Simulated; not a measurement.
**TaHCl (quartet): trial inputs and their diagnosis at a displaced geometry (v2)**

3 inputs are run for TaHCl (quartet) as typed; the log has to tell whether the result can be used and what must change.

Method: the settings change from run to run; program: unnamed code, Gaussian basis.

36 further runs of the same task are left out: 12 for a known fault of the program, 8 that didn't finish, 16 set aside as unsound or not needed. Runs told in other sessions of the task aren't counted.

## 1. The system

The geometry is a PBE0/def2-TZVP stationary point (not a proven minimum) with its atoms shifted at random (size 0.100 Å). No spin-orbit coupling is included. Elements past krypton take def2 core potentials.

3 atoms, charge 0, spin multiplicity 4.

Atoms are counted from 1 here; the program's logs count them from 0.

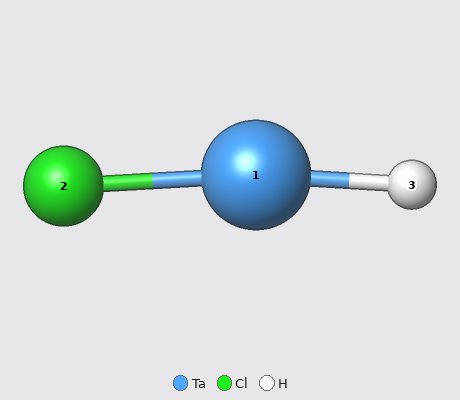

The structure; tantalum blue, chlorine green, hydrogen white; atoms are numbered from 1 in the order of the file.

## 2. Input 1

Input file in.yaml:

```yaml
crystal:
  periodic: [false, false, false]
  atoms:
    - {symbol: Ta, position_ang: [0.084376, 0.005225, 0.144598]}
    - {symbol: Cl, position_ang: [-0.080498, 0.013599, -2.155109]}
    - {symbol: H, position_ang: [-0.003878, -0.018825, 2.010511]}
basis:
  gaussian: {orbitals: def2-SVP}
magnetization: {spin_polarized: false, initial_magnetization: 3}
correlation: {method: fic_mrcisd_q, electrons: outside_noble_gas}
```

Started as:

```
$ dft run in.yaml --threads 1 --pin off --events-out ev --progress --plain --max-ram 2393MiB
```

Log:

```text
Error: this correlation method needs an active space: name one as the reference
```

Wall time 0.03 s (1 thread of Intel Xeon 6975P-C, shared host).

**Diagnosis.** The run was refused. This method needs an active space and has none. Cure: add an active_space block.

## 3. Input 2

Input file in.yaml:

```yaml
crystal:
  periodic: [false, false, false]
  atoms:
    - {symbol: Ta, position_ang: [0.084376, 0.005225, 0.144598]}
    - {symbol: Cl, position_ang: [-0.080498, 0.013599, -2.155109]}
    - {symbol: H, position_ang: [-0.003878, -0.018825, 2.010511]}
basis:
  gaussian: {orbitals: def2-SVP, point_charges: [{charge: 1.00, position_ang: [4.101, -0.625, 0.949]}]}
magnetization: {spin_polarized: false, initial_magnetization: 3}
correlation: {active_space: {window: {electrons: 5, orbitals: 5}, states: [{multiplicity: 4, weights: [1, 1]}], root: 2}}
```

Launched as before.

Log:

```text
Error: the active space averages no state 2, counted from zero
```

Run time: 0.03 s. Hardware: 1 thread of Intel Xeon 6975P-C, shared host.

What is wrong: The run was refused. The root asked for lies beyond the states averaged. To mend it, average more states or name a lower root.

## 4. Input 3

Input file in.yaml:

```yaml
crystal:
  periodic: [false, false, false]
  atoms:
    - {symbol: Ta, position_ang: [0.084376, 0.005225, 0.144598]}
    - {symbol: Cl, position_ang: [-0.080498, 0.013599, -2.155109]}
    - {symbol: H, position_ang: [-0.003878, -0.018825, 2.010511]}
basis:
  gaussian: {orbitals: def2-SVP}
magnetization: {spin_polarized: false, initial_magnetization: 3}
correlation: {active_space: {window: {electrons: 2, orbitals: 200}}}
```

The command is unchanged.

Log:

```text
Functional definition: HF
  name "HF"
  cite "Fock, Z. Phys. 61, 126 (1930) doi:10.1007/BF01340294"
  parent pbe
  exchange = exact_x
  correlation = 0
528 factors; integrals over basis functions are off by at most 1.1e-3 eV
mean field evaluation 1: about -14046.7180 eV, gradient 1.6e1 eV
mean field evaluation 2: about -14046.8219 eV, gradient 1.7e1 eV
mean field evaluation 4: about -14049.1203 eV, gradient 2.7e0 eV
mean field evaluation 8: about -14049.4953 eV, gradient 9.7e-1 eV
mean field evaluation 16: about -14049.6128 eV, gradient 5.8e-2 eV
mean field evaluation 32: about -14049.6008 eV, gradient 2.7e-1 eV
mean field evaluation 64: about -14049.5473 eV, gradient 5.7e-1 eV
mean field evaluation 96: about -14049.6127 eV, gradient 4.6e-2 eV
mean field evaluation 128: about -14049.6126 eV, gradient 6.9e-2 eV
mean field evaluation 160: about -14049.6128 eV, gradient 9.3e-3 eV
mean field -14049.61295290 eV, -516.3137528494 hartree, gradient 3.3e-6 eV, S^2 3.750000; 10 other end points of the search recorded, 0 dependent functions left out
reference -14049.61295290 eV, -516.3137528494 hartree; 17, 14 occupied and 38, 41 virtual orbitals, 528 factors
Error: 2 electrons in 200 orbitals form no window around the highest filled level of the reference
```

It took 1.5 s on 1 thread of Intel Xeon 6975P-C, shared host.

**Diagnosis.** The run stopped with an error. The active window can't be built from these electrons and orbitals. Fix: choose counts that fit the spin, the electrons and the basis.

## 5. Summary

| input | level | ended | cause | time |
| --- | --- | --- | --- | --- |
| 1 | 'fic_mrcisd_q'/def2-SVP | refused | this method needs an active space and has none | 0.03 s |
| 2 | CASSCF(5,5)/def2-SVP | refused | the root asked for lies beyond the states averaged | 0.03 s |
| 3 | CASSCF(2,200)/def2-SVP | stopped by an error | the active window can't be built from these electrons and orbitals | 1.5 s |

2 refused, 1 stopped by an error.
